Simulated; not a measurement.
# Collinear magnetic orders of LaNiO3, part 2 of 2

A self-consistent run ends on one state, which hangs on the start. Several orders of LaNiO3 are therefore started and their energies compared.

Plane-wave spin-polarised DFT; first run at LDA with U = 6 eV on Ni d; each input names its own settings.

So far, largest site moment (μB): step 2 (run 1 (ferro +)) 1.19; step 3 (start 2: antiferro q=(1/2,1/2,1/2) +−) 0.899.

## (4) Order 3, typed as antiferro q=(0,1/2,1/2) +− (continued)

Level of this step: LDA with U = 6 eV on Ni d; plane-wave spin-polarised DFT, collinear, default PAW files, self-consistent single point.

Site moment by atom:

```
atom  site moment (μB)
 La1              0.00
 La2              0.00
 Ni3              1.02
 Ni4             -1.02
  O5             -0.06
  O6              0.06
  O7              0.00
  O8              0.00
  O9              0.00
 O10              0.00
```

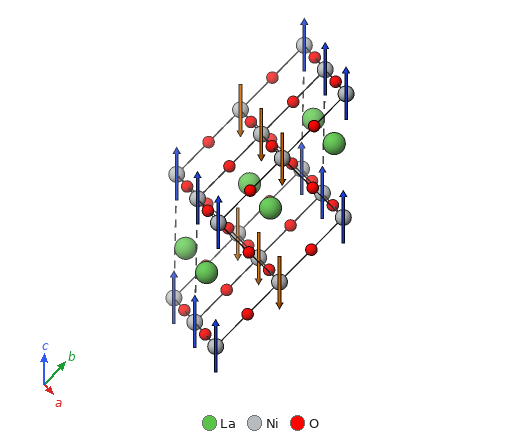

Site moment as arrows, the longest 1.02 μB. Up and down stand for the sign. Arrows give size and sign along the axis of quantisation, drawn up and down the page. The two directions have two colours. 2×1×1 cells are drawn. Some periodic images of atoms are drawn too.

The run ends antiferromagnetic, with moments up to 1.02 μB, 43.2 meV an atom above the first run in free energy.

## (5) Run 4 (antiferro q=(0,0,1/2) +−)

A self-consistent run from these starting moments shows which magnetic state they lead to.

To compare like with like, the orbital state of the lowest run so far is carried over.

This order needs a doubled cell of 10 atoms.

This run holds the same structure in another cell (b 7.714 → 3.857 Å, c 5.455 → 7.714 Å, α 45.0 → 90.0°).

File input.yaml:

```yaml
crystal:
  lattice:
    - [3.856999, 0.0, 0.0]
    - [0.0, 3.856999, 0.0]
    - [0.0, 0.0, 7.713998]
  atoms:
    - { symbol: La, position: [0.5, 0.5, 0.25] }
    - { symbol: La, position: [0.5, 0.5, 0.75] }
    - { symbol: Ni, position: [0.0, 0.0, 0.0], spin: 2.0 }
    - { symbol: Ni, position: [0.0, 0.0, 0.5], spin: -2.0 }
    - { symbol: O, position: [0.5, 0.0, 0.0] }
    - { symbol: O, position: [0.5, 0.0, 0.5] }
    - { symbol: O, position: [0.0, 0.5, 0.0] }
    - { symbol: O, position: [0.0, 0.5, 0.5] }
    - { symbol: O, position: [0.0, 0.0, 0.25] }
    - { symbol: O, position: [0.0, 0.0, 0.75] }
magnetization:
  spin_polarized: true
kpoints:
  mp_grid: { grid: [8, 8, 4] }
hamiltonian:
  xc: lda
  hubbard:
    occupation_matrices:
      a1_more:
        matrix:
          - [0.8777, 0.0, 0.0, 0.0, 0.0]
          - [0.0, 0.9963, 0.0, 0.0, 0.0]
          - [0.0, 0.0, 0.9963, 0.0, 0.0]
          - [0.0, 0.0, 0.0, 0.8777, 0.0]
          - [0.0, 0.0, 0.0, 0.0, 0.9963]
      a1_less:
        matrix:
          - [0.2832, 0.0, 0.0, 0.0, 0.0]
          - [0.0, 0.9948, 0.0, 0.0, 0.0]
          - [0.0, 0.0, 0.9948, 0.0, 0.0]
          - [0.0, 0.0, 0.0, 0.2832, 0.0]
          - [0.0, 0.0, 0.0, 0.0, 0.9948]
    sites:
      - { site: 2, l: d, u_eff: 6.0, starting_ns: [{ spin: up, occupation_matrix: a1_more }, { spin: down, occupation_matrix: a1_less }] }
      - { site: 3, l: d, u_eff: 6.0, starting_ns: [{ spin: up, occupation_matrix: a1_less }, { spin: down, occupation_matrix: a1_more }] }
    projectors: ortho-atomic
scf:
  occupations: { method: fermi_dirac, width: 0.05 }
  lower_state_search: "off"
checkpoint:
  write: ground.run
  compress: false
  write_wavefunctions: false
  write_every: 100000
```

Started as:

```bash
> dft run input.yaml --threads 4 --pin off --max-ram 8192MiB --backend cpu --events-out ev --progress --plain --runs-dir out
```

Numbers of over 12 decimals in the logs are rounded to 6 here.

Output:

```text
[...]
Crystal: 10 atoms, lattice volume = 114.757 Å³
Basis set: ecut = 420 eV, 2281 PW (Γ)
Bands: 59, of which v1, the nominal top of the filled ones, is band 47 counted from 1 (46 counted from 0)
Symmetry: 16 space group operations
[...]
k-points: 45 of 256
[...]
Starting moments: Σ|m| = 4 μB on 2 of 10 sites
[...]
Free energy (F): -27032.437490 eV
[...]
Internal energy: -27032.420668 eV  (E = F + TS)
E sigma→0 (E₀):  -27032.429079 eV
Entropy (-TS):   -0.016823 eV (-1.682 meV/atom)
Fermi energy:    12.121070 eV
[...]
--- Specified on-site occupations, and those of the state reported ---
  electrons in the specified blocks: 16.5902 specified, 16.6534 found
[...]
Occupation matrices written to <dir>
[key lines of the parts left out:]
SCF converged after 21 iterations
Magnetization: 0.0000 μB (47.0000 up, 47.0000 down)
```

It took 3.4 s on 4 threads of AMD EPYC 9R45, shared host; peak memory 0.92 GiB; 13 s of CPU time.

The run ends antiferromagnetic, with moments up to 1.10 μB, 21.7 meV an atom above the first run in free energy.

## (6) Energies of the orders

Lowest of the starts tried; no proof of the ground state. Ranking, by row:

```
                 typed order        final state  order kept  energy over the lowest (meV an atom)  energy (meV a magnetic atom)  largest moment (μB)  net moment (μB a cell)  atoms
                     ferro +      ferromagnetic         yes                                     0                             0                1.188                       1      5
    antiferro q=(0,0,1/2) +-  antiferromagnetic         yes                                 21.74                         108.7                1.099                       0     10
  antiferro q=(0,1/2,1/2) +-  antiferromagnetic         yes                                 43.22                         216.1                1.021                       0     10
antiferro q=(1/2,1/2,1/2) +-  antiferromagnetic         yes                                 72.42                         362.1                0.899                       0     10
```

## (7) Check by the couplings

Couplings from a run on the lowest state (constrained moments), the nearest shells, then any above a tenth of the largest J:

```
 pair  distance (Å)  mean J (meV)  range within the shell (meV)
Ni–Ni          3.86          29.8                             0
Ni–Ni          5.45         -2.71                             0
Ni–Ni          6.68         0.340                             0
Ni–Ni          7.71          2.23                             0
Ni–Ni          8.62        -0.268                             0
Ni–Ni          9.45        0.0357                             0
```

With E = −Σ J e·e over ordered pairs, summed pair by pair out to 10.91 Å, the orders cost (meV a magnetic atom):

```
                 typed order  self-consistent  from the couplings
                     ferro +              0.0                 0.0
    antiferro q=(0,0,1/2) +-            108.7                78.4
  antiferro q=(0,1/2,1/2) +-            216.1               188.0
antiferro q=(1/2,1/2,1/2) +-            362.1               350.6
```

## (8) Outcome

- lowest state found: ferromagnetic (typed ferro +)
- largest site moment in that state: 1.19 μB
- net moment a cell in that state: 1 μB
- next state: antiferromagnetic, 109 meV a magnetic atom higher

**Reading.** Of the runs that finished, the ferromagnetic state from the start «ferro +» lies lowest, with moments up to 1.19 μB, 109 meV a magnetic atom below the next, an antiferromagnetic state. The couplings rank the orders as the self-consistent runs do; the largest miss is 30.4 meV, on an order at 109 meV.

To bear in mind: Only free energies at a smearing of 0.05 eV are compared; with states at the Fermi level the differences shift at zero width. Only 4 distinct end states were reached, which is no proof of the ground state: further patterns and wavevectors are not in the ranking. The cell is a computed entry of a database, at its computed volume; whether it is the phase that this substance takes at low temperature was not checked, so the results belong to this structure alone. This state has no gap, for one spin at least. Whether the real crystal is a metal was not checked: correlation or a distortion that this level or cell lacks can open a gap in such compounds, and a U can create order in a metal.

[Logs and program files are shortened in this print: banners, set-up blocks, solver, clock and traceback lines can be left out without a mark of their own.]

[Logs are printed without paths, hosts, clocks, repeated set-up lines and the standing remarks that a program may print on its own settings, such as how far it seeks lower states.]

[Hosts, paths, dates, database ids (printed as entryN), source tags and the programs' standing remarks are cut or masked in the printed files.]

[Where a cell is said to come from a database of computed structures, the database is the Materials Project.]
